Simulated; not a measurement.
# BiBrO (P4/nmm): the host for defect calculations, part 3 of 3

Aim: the runs on the perfect crystal BiBrO (P4/nmm) that a defect calculation needs first.

Plane-wave PAW DFT, PBEsol; single point of the host's primitive cell on a dense mesh (the session's first sound run).

So far: Set-up; Primitive cell on a dense mesh; Self-consistent run; Defect free supercell relaxed from its symmetric sites.

### Step 5. Defect free supercell relaxed from displaced atoms

This step: plane-wave PAW DFT, PBEsol; relaxation of the defect-free supercell from random displacements, a test of the host's stability.

pristine.rattled/input.yaml

```yaml
crystal:
  lattice:
    - [11.7152256344, 0.0, 0.0]
    - [0.0, 11.7152256344, 0.0]
    - [0.0, 0.0, 16.6779954654]
  atoms:
    - { symbol: Bi, position: [0.0, 0.1666666667, 0.4248012895] }
    - { symbol: Bi, position: [0.1666666667, 0.0, 0.0751987105] }
    - { symbol: Br, position: [0.1666666667, 0.0, 0.332060629] }
    - { symbol: Br, position: [0.0, 0.1666666667, 0.167939371] }
    - { symbol: O, position: [0.0, 0.0, 0.0] }
    - { symbol: O, position: [0.1666666667, 0.1666666667, 0.0] }
    - { symbol: Bi, position: [0.0, 0.1666666667, 0.9248012895] }
    - { symbol: Bi, position: [0.1666666667, 0.0, 0.5751987105] }
    - { symbol: Br, position: [0.1666666667, 0.0, 0.832060629] }
    - { symbol: Br, position: [0.0, 0.1666666667, 0.667939371] }
    - { symbol: O, position: [0.0, 0.0, 0.5] }
    - { symbol: O, position: [0.1666666667, 0.1666666667, 0.5] }
    - { symbol: Bi, position: [0.0, 0.5, 0.4248012895] }
    - { symbol: Bi, position: [0.1666666667, 0.3333333333, 0.0751987105] }
    - { symbol: Br, position: [0.1666666667, 0.3333333333, 0.332060629] }
    - { symbol: Br, position: [0.0, 0.5, 0.167939371] }
    - { symbol: O, position: [0.0, 0.3333333333, 0.0] }
    - { symbol: O, position: [0.1666666667, 0.5, 0.0] }
    - { symbol: Bi, position: [0.0, 0.5, 0.9248012895] }
    - { symbol: Bi, position: [0.1666666667, 0.3333333333, 0.5751987105] }
    - { symbol: Br, position: [0.1666666667, 0.3333333333, 0.832060629] }
    - { symbol: Br, position: [0.0, 0.5, 0.667939371] }
    - { symbol: O, position: [0.0, 0.3333333333, 0.5] }
    - { symbol: O, position: [0.1666666667, 0.5, 0.5] }
    - { symbol: Bi, position: [0.0, 0.8333333333, 0.4248012895] }
    - { symbol: Bi, position: [0.1666666667, 0.6666666667, 0.0751987105] }
    - { symbol: Br, position: [0.1666666667, 0.6666666667, 0.332060629] }
    - { symbol: Br, position: [0.0, 0.8333333333, 0.167939371] }
    - { symbol: O, position: [0.0, 0.6666666667, 0.0] }
    - { symbol: O, position: [0.1666666667, 0.8333333333, 0.0] }
[... 72 atom lines left out ...]
    - { symbol: Bi, position: [0.6666666667, 0.8333333333, 0.9248012895] }
    - { symbol: Bi, position: [0.8333333333, 0.6666666667, 0.5751987105] }
    - { symbol: Br, position: [0.8333333333, 0.6666666667, 0.832060629] }
    - { symbol: Br, position: [0.6666666667, 0.8333333333, 0.667939371] }
    - { symbol: O, position: [0.6666666667, 0.6666666667, 0.5] }
    - { symbol: O, position: [0.8333333333, 0.8333333333, 0.5] }
basis:
  ecutwfc: 420
  xc_grid: 2
hamiltonian:
  xc: pbesol
kpoints:
  mp_grid: { grid: [1, 1, 1] }
scf:
  occupations: { method: fermi_dirac, width: 0.01 }
  max_iter: 80
output:
  forces: true
relax:
  f_tol: 0.01
  max_steps: 120
  random_displacement: { amplitude: 0.08, seed: 57 }
checkpoint:
  write: "../pristine.rattled.run"
  compress: false
  write_wavefunctions: false
  write_every: 100000
```

Command:

```sh
$ dft run input.yaml --threads 4 --pin off --max-ram 15073MiB --backend cpu --events-out ev --progress --plain --runs-dir out
```

Numbers of over 12 decimals in the logs are rounded to 6 here.

The program printed:

```text
[...]
Crystal: 108 atoms, lattice volume = 2288.997 Å³
Basis set: ecut = 420 eV, 44687 PW (Γ), exchange–correlation on 160×160×240 points (8 copies of the dense FFT grid, shifted against one another)
Bands: 612, of which v1, the nominal top of the filled ones, is band 504 counted from 1 (503 counted from 0)
Symmetry: 1 space group operations
k-points: 1
[...]
SCF iter   1: F=—  HF=-559447.489721 eV  |F-HF|=—  |Δ(HF+E_count)|=         —  Δρ=9.84e-3  dr2=2.02e0  ethr=1.77e-3  ⟨swp⟩=8.0  Hψ=2751  notcnv=0
[...]
SCF iter   9: F=-559447.043953 eV  HF=-559447.043953 eV  |F-HF|=1.92e-7  |Δ(HF+E_count)|=   4.28e-7  Δρ=5.35e-6  dr2=6.39e-7  ethr=2.48e-10  ⟨swp⟩=4.0  Hψ=1858  notcnv=0
SCF 1 converged in 9 iterations: F = -559447.043953 eV  dr2 = 6.39e-7
[...]
relax step   1: F+E_penalty+E_count = -559447.04395333 eV  Δ(F+E_penalty+E_count) = +0.000e0 eV  max|allowed force component| = 1.389e0 eV/Å  Δτ_max = 0.0000 Å  (9 SCF iters, dr2 threshold 2.50e-6 eV, accepted)
[...]
relax step   2: F+E_penalty+E_count = -559447.99425818 eV  Δ(F+E_penalty+E_count) = -9.503e-1 eV  max|allowed force component| = 1.467e0 eV/Å  Δτ_max = 0.1942 Å  (7 SCF iters, dr2 threshold 1.00e-4 eV, accepted)
relax step   3: F+E_penalty+E_count = -559449.56444495 eV  Δ(F+E_penalty+E_count) = -1.570e0 eV  max|allowed force component| = 3.832e-2 eV/Å  Δτ_max = 0.1352 Å  (7 SCF iters, dr2 threshold 1.00e-4 eV, accepted)
relax step   4: F+E_penalty+E_count = -559449.56445577 eV  Δ(F+E_penalty+E_count) = -1.083e-5 eV  max|allowed force component| = 3.811e-2 eV/Å  Δτ_max = 0.0000 Å  (5 SCF iters, accepted)
SCF iter   1: F=—  HF=-559449.571631 eV  |F-HF|=—  |Δ(HF+E_count)|=         —  Δρ=5.38e-4  dr2=4.28e-3  ethr=9.01e-6  ⟨swp⟩=4.0  Hψ=1275  notcnv=0  defer=100
[...]
SCF iter   8: F=-559449.570765 eV  HF=-559449.570765 eV  |F-HF|=5.94e-8  |Δ(HF+E_count)|=   2.46e-8  Δρ=1.78e-6  dr2=8.44e-8  ethr=9.92e-12  ⟨swp⟩=4.0  Hψ=1875  notcnv=0
SCF 5 converged in 8 iterations: F = -559449.570765 eV  dr2 = 8.44e-8
relax step   5: F+E_penalty+E_count = -559449.57076510 eV  Δ(F+E_penalty+E_count) = -6.309e-3 eV  max|allowed force component| = 9.739e-3 eV/Å  Δτ_max = 0.0147 Å  (8 SCF iters, accepted)
SCF converged after 8 iterations
Free energy (F): -559449.570765 eV
[...]
Internal energy: -559449.570765 eV  (E = F + TS)
E sigma→0 (E₀):  -559449.570765 eV
Fermi energy:    8.132093 eV
[...]
--- Forces (eV/Å), atoms counted from 1 ---
  atom   1  Bi     0.00103306    -0.00002296     0.00753495
  atom   2  Bi     0.00014524     0.00086042    -0.00853784
  atom   3  Br    -0.00149910    -0.00021820    -0.00151421
  atom   4  Br    -0.00007835    -0.00075696     0.00126305
  atom   5  O     -0.00010489    -0.00070283     0.00584887
  atom   6  O     -0.00045134     0.00052464     0.00590105
  atom   7  Bi    -0.00014694     0.00017555    -0.00405493
  atom   8  Bi     0.00166775     0.00014953     0.00652052
  atom   9  Br    -0.00096022    -0.00176721     0.00264095
  atom  10  Br     0.00005269     0.00142158    -0.00337978
  atom  11  O     -0.00014955    -0.00053287    -0.00716129
  atom  12  O      0.00023147    -0.00040231    -0.00635257
  atom  13  Bi     0.00068055    -0.00090165     0.00826633
  atom  14  Bi     0.00063253    -0.00039247    -0.00724039
  atom  15  Br    -0.00191427     0.00041311    -0.00179543
  atom  16  Br    -0.00045878     0.00008320     0.00130994
  atom  17  O     -0.00078929    -0.00125610     0.00490701
  atom  18  O     -0.00014045    -0.00021807     0.00616408
  atom  19  Bi    -0.00007844     0.00031530    -0.00546896
  atom  20  Bi     0.00183070    -0.00019482     0.00524668
  atom  21  Br    -0.00119400    -0.00039605     0.00263750
  atom  22  Br     0.00033918    -0.00031019    -0.00251486
  atom  23  O      0.00018556    -0.00016118    -0.00804864
  atom  24  O     -0.00054038    -0.00024967    -0.00737581
  atom  25  Bi    -0.00113128     0.00023708     0.00973822
  atom  26  Bi    -0.00023085    -0.00038205    -0.00866178
  atom  27  Br    -0.00061756     0.00074962    -0.00268448
  atom  28  Br     0.00023496    -0.00015749     0.00117467
  atom  29  O     -0.00051138     0.00171464     0.00665187
  atom  30  O     -0.00051404     0.00003165     0.00601340
  atom  31  Bi    -0.00105605    -0.00004050    -0.00529830
  atom  32  Bi     0.00075799    -0.00054284     0.00553321
  atom  33  Br    -0.00124588    -0.00007594     0.00294424
  atom  34  Br     0.00119135    -0.00173512    -0.00235691
  atom  35  O     -0.00028700     0.00066493    -0.00711900
  atom  36  O      0.00035243     0.00092549    -0.00581565
  atom  37  Bi     0.00211761    -0.00053470     0.00940685
  atom  38  Bi     0.00009300     0.00075733    -0.00931544
  atom  39  Br    -0.00046237     0.00083623    -0.00063952
  atom  40  Br    -0.00094730    -0.00046691     0.00236454
[...]
atom  97  Bi     0.00110284    -0.00050142     0.00794273
  atom  98  Bi    -0.00056299    -0.00024295    -0.00741934
  atom  99  Br    -0.00082906     0.00085830    -0.00269093
  atom 100  Br    -0.00168966     0.00074714     0.00233150
  atom 101  O      0.00010897     0.00083675     0.00810672
  atom 102  O      0.00098209    -0.00002865     0.00673920
  atom 103  Bi    -0.00016621     0.00022351    -0.00663569
  atom 104  Bi     0.00078113    -0.00026517     0.00627281
  atom 105  Br    -0.00056025    -0.00087204     0.00271308
  atom 106  Br    -0.00111372    -0.00119327    -0.00246298
  atom 107  O      0.00118958    -0.00055142    -0.00706428
  atom 108  O      0.00000432    -0.00039390    -0.00740501
  max |Σ_I F_I| component: 1.49e-4 eV/Å
--- Relaxed structure (5 steps of the walk, 5 accepted, 0 SCFs on fresh bases) ---
  F+E_penalty+E_count = -559449.57076510 eV   max|allowed force component| = 9.739e-3 eV/Å
  atoms:
    - { symbol: Bi, position: [-0.000561, 0.166641, 0.425355] }
    - { symbol: Bi, position: [0.166662, -0.000137, 0.075110] }
    - { symbol: Br, position: [0.166248, -4.076060419790715e-5, 0.333200] }
    - { symbol: Br, position: [-5.082927074995216e-5, 0.166583, 0.167215] }
    - { symbol: O, position: [2.4775343721454646e-7, -0.000123, -0.000197] }
    - { symbol: O, position: [0.166658, 0.166518, -0.000189] }
    - { symbol: Bi, position: [1.1577172193678915e-5, 0.166513, 0.924543] }
    - { symbol: Bi, position: [0.166127, -4.614070618316536e-5, 0.575825] }
    - { symbol: Br, position: [0.166656, -5.6668296942274724e-5, 0.832460] }
    - { symbol: Br, position: [-0.000454, 0.166541, 0.667991] }
    - { symbol: O, position: [-0.000500, -3.727127485006039e-5, 0.500608] }
    - { symbol: O, position: [0.166152, 0.166643, 0.500621] }
    - { symbol: Bi, position: [-0.000540, 0.499970, 0.425385] }
    - { symbol: Bi, position: [0.166650, 0.333206, 0.075074] }
    - { symbol: Br, position: [0.166264, 0.333284, 0.333236] }
    - { symbol: Br, position: [-3.1430795084910876e-5, 0.499871, 0.167194] }
    - { symbol: O, position: [4.209631309901901e-6, 0.333215, -0.000218] }
    - { symbol: O, position: [0.166653, 0.499871, -0.000225] }
    - { symbol: Bi, position: [6.2811779078152604e-6, 0.499855, 0.924525] }
    - { symbol: Bi, position: [0.166112, 0.333283, 0.575902] }
    - { symbol: Br, position: [0.166666, 0.333207, 0.832439] }
    - { symbol: Br, position: [-0.000465, 0.499972, 0.667994] }
    - { symbol: O, position: [-0.000517, 0.333277, 0.500677] }
    - { symbol: O, position: [0.166163, 0.499960, 0.500682] }
    - { symbol: Bi, position: [-0.000509, 0.833287, 0.425314] }
    - { symbol: Bi, position: [0.166672, 0.666515, 0.075084] }
    - { symbol: Br, position: [0.166220, 0.666558, 0.333238] }
    - { symbol: Br, position: [-5.4569371094757305e-5, 0.833194, 0.167209] }
    - { symbol: O, position: [1.0636533234872747e-5, 0.666509, -0.000238] }
    - { symbol: O, position: [0.166656, 0.833208, -0.000188] }
    - { symbol: Bi, position: [2.3057166685598155e-5, 0.833199, 0.924550] }
    - { symbol: Bi, position: [0.166138, 0.666656, 0.575880] }
    - { symbol: Br, position: [0.166667, 0.666577, 0.832429] }
    - { symbol: Br, position: [-0.000483, 0.833369, 0.667965] }
    - { symbol: O, position: [-0.000494, 0.666629, 0.500648] }
    - { symbol: O, position: [0.166164, 0.833271, 0.500599] }
    - { symbol: Bi, position: [0.332762, 0.166659, 0.425314] }
    - { symbol: Bi, position: [0.500017, -0.000156, 0.075126] }
    - { symbol: Br, position: [0.499573, -8.346164279496028e-5, 0.333174] }
    - { symbol: Br, position: [0.333317, 0.166562, 0.167192] }
    - { symbol: O, position: [0.333345, -0.000148, -0.000171] }
    - { symbol: O, position: [0.499991, 0.166512, -0.000177] }
    - { symbol: Bi, position: [0.333344, 0.166519, 0.924581] }
    - { symbol: Bi, position: [0.499428, -4.496141459791721e-5, 0.575815] }
    - { symbol: Br, position: [0.499954, -9.99288403866844e-5, 0.832463] }
    - { symbol: Br, position: [0.332882, 0.166584, 0.667971] }
    - { symbol: O, position: [0.332824, -4.331815624516152e-5, 0.500572] }
    - { symbol: O, position: [0.499490, 0.166645, 0.500617] }
    - { symbol: Bi, position: [0.332772, 0.499961, 0.425365] }
    - { symbol: Bi, position: [0.500007, 0.333194, 0.075087] }
    - { symbol: Br, position: [0.499522, 0.333326, 0.333244] }
    - { symbol: Br, position: [0.333296, 0.499877, 0.167172] }
    - { symbol: O, position: [0.333327, 0.333220, -0.000208] }
    - { symbol: O, position: [0.500003, 0.499859, -0.000229] }
    - { symbol: Bi, position: [0.333322, 0.499848, 0.924546] }
    - { symbol: Bi, position: [0.499445, 0.333284, 0.575878] }
    - { symbol: Br, position: [0.499932, 0.333161, 0.832433] }
    - { symbol: Br, position: [0.332881, 0.499973, 0.667966] }
    - { symbol: O, position: [0.332815, 0.333273, 0.500659] }
    - { symbol: O, position: [0.499477, 0.499962, 0.500650] }
    - { symbol: Bi, position: [0.332812, 0.833257, 0.425288] }
    - { symbol: Bi, position: [0.500018, 0.666490, 0.075076] }
    - { symbol: Br, position: [0.499514, 0.666567, 0.333209] }
    - { symbol: Br, position: [0.333328, 0.833156, 0.167192] }
    - { symbol: O, position: [0.333332, 0.666522, -0.000211] }
    - { symbol: O, position: [0.500010, 0.833190, -0.000187] }
    - { symbol: Bi, position: [0.333336, 0.833211, 0.924596] }
    - { symbol: Bi, position: [0.499466, 0.666634, 0.575855] }
    - { symbol: Br, position: [0.500009, 0.666570, 0.832448] }
    - { symbol: Br, position: [0.332909, 0.833360, 0.667974] }
    - { symbol: O, position: [0.332823, 0.666637, 0.500630] }
    - { symbol: O, position: [0.499483, 0.833275, 0.500588] }
    - { symbol: Bi, position: [0.666110, 0.166633, 0.425330] }
    - { symbol: Bi, position: [0.833345, -0.000156, 0.075085] }
    - { symbol: Br, position: [0.832871, -5.933380310108813e-5, 0.333236] }
    - { symbol: Br, position: [0.666646, 0.166559, 0.167229] }
    - { symbol: O, position: [0.666652, -0.000139, -0.000181] }
    - { symbol: O, position: [0.833322, 0.166522, -0.000212] }
    - { symbol: Bi, position: [0.666657, 0.166508, 0.924568] }
    - { symbol: Bi, position: [0.832771, -5.849219333994643e-5, 0.575849] }
    - { symbol: Br, position: [0.833307, -8.772357454716978e-5, 0.832441] }
    - { symbol: Br, position: [0.666197, 0.166564, 0.667943] }
    - { symbol: O, position: [0.666135, -5.8886456145812235e-5, 0.500585] }
    - { symbol: O, position: [0.832804, 0.166624, 0.500632] }
    - { symbol: Bi, position: [0.666145, 0.499947, 0.425371] }
    - { symbol: Bi, position: [0.833339, 0.333175, 0.075057] }
    - { symbol: Br, position: [0.832858, 0.333338, 0.333267] }
    - { symbol: Br, position: [0.666676, 0.499878, 0.167191] }
    - { symbol: O, position: [0.666638, 0.333195, -0.000213] }
    - { symbol: O, position: [0.833328, 0.499848, -0.000254] }
    - { symbol: Bi, position: [0.666669, 0.499833, 0.924524] }
    - { symbol: Bi, position: [0.832775, 0.333277, 0.575894] }
    - { symbol: Br, position: [0.833271, 0.333155, 0.832421] }
    - { symbol: Br, position: [0.666198, 0.499976, 0.667975] }
    - { symbol: O, position: [0.666150, 0.333287, 0.500657] }
    - { symbol: O, position: [0.832828, 0.499957, 0.500674] }
    - { symbol: Bi, position: [0.666125, 0.833295, 0.425314] }
    - { symbol: Bi, position: [0.833345, 0.666505, 0.075044] }
    - { symbol: Br, position: [0.832931, 0.666549, 0.333262] }
    - { symbol: Br, position: [0.666710, 0.833143, 0.167183] }
    - { symbol: O, position: [0.666666, 0.666504, -0.000246] }
    - { symbol: O, position: [0.833333, 0.833203, -0.000221] }
    - { symbol: Bi, position: [0.666659, 0.833190, 0.924564] }
    - { symbol: Bi, position: [0.832789, 0.666660, 0.575871] }
    - { symbol: Br, position: [0.833318, 0.666591, 0.832433] }
    - { symbol: Br, position: [0.666249, 0.833350, 0.667960] }
    - { symbol: O, position: [0.666151, 0.666640, 0.500641] }
    - { symbol: O, position: [0.832837, 0.833290, 0.500612] }
```

Wall time 3.2 min (4 threads of Arm Neoverse V1, shared host); peak memory 3.5 GiB.

The steps of the relaxation:

```tsv
step	energy less that of the first step (eV)	largest force component (eV/Å)
1	0.0000	1.3887
2	-0.9503	1.4665
3	-2.5205	0.0383
4	-2.5205	0.0381
5	-2.5268	0.0097
```

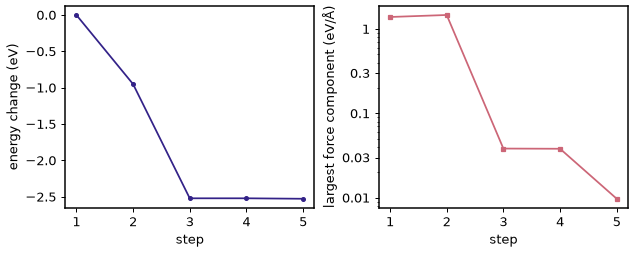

Energy and largest force along the relaxation.

The atoms that moved most (Å, from the sites as typed, ahead of the random displacement, the mean shift of all atoms taken out):

```tsv
atom	dx	dy	dz	length
Br87	-0.003	0.001	0.017	0.017
Br99	-0.002	0.000	0.017	0.017
Br100	0.003	-0.001	-0.016	0.017
Br52	0.003	0.000	-0.016	0.016
Br51	-0.003	0.001	0.016	0.016
Br27	-0.002	0.000	0.016	0.016
Br88	0.003	0.000	-0.016	0.016
Br75	-0.002	0.000	0.016	0.016
```

The relaxation ends 23 meV an atom lower than the displaced start, with a largest force component of 0.0097 eV/Å.

### Step 6. Outcome

```yaml
supercell_relaxed_in_its_symmetry_less_the_displaced_and_relaxed_one: 0.000 eV
energy_an_atom_at_the_zone_centre_alone_less_that_on_the_dense_mesh: 0.010 eV
```

What this shows: Step 4: First to last step the energy falls by 0.007 eV; the largest move, 0.009 Å, is that of Br4 and 35 other atoms alike. Step 5: The energy fell by 2.527 eV from the randomly displaced start; against the sites as typed, Br87 ends farthest off, by 0.02 Å, once the mean shift is taken out. The displaced cell ends within 0.01 eV of the symmetric one relaxed in its symmetry, so no lower structure shows in this supercell. All at zero temperature.

[Logs are printed without paths, hosts, clocks, repeated set-up lines and the standing remarks that a program may print on its own settings, such as how far it seeks lower states.]

[Hosts, paths, dates, database ids (printed as entryN), source tags and the programs' standing remarks are cut or masked in the printed files.]

[Runs of the host that timed out are not shown.]

[For some hosts the program warned that the k-mesh of the response run may be too coarse for force constants and the static dielectric constant; such warnings are not always shown.]

[The program warned that the k-mesh of a response run behind this text may be too coarse: force constants, and the static dielectric constant and all else formed from them, are not shown converged.]
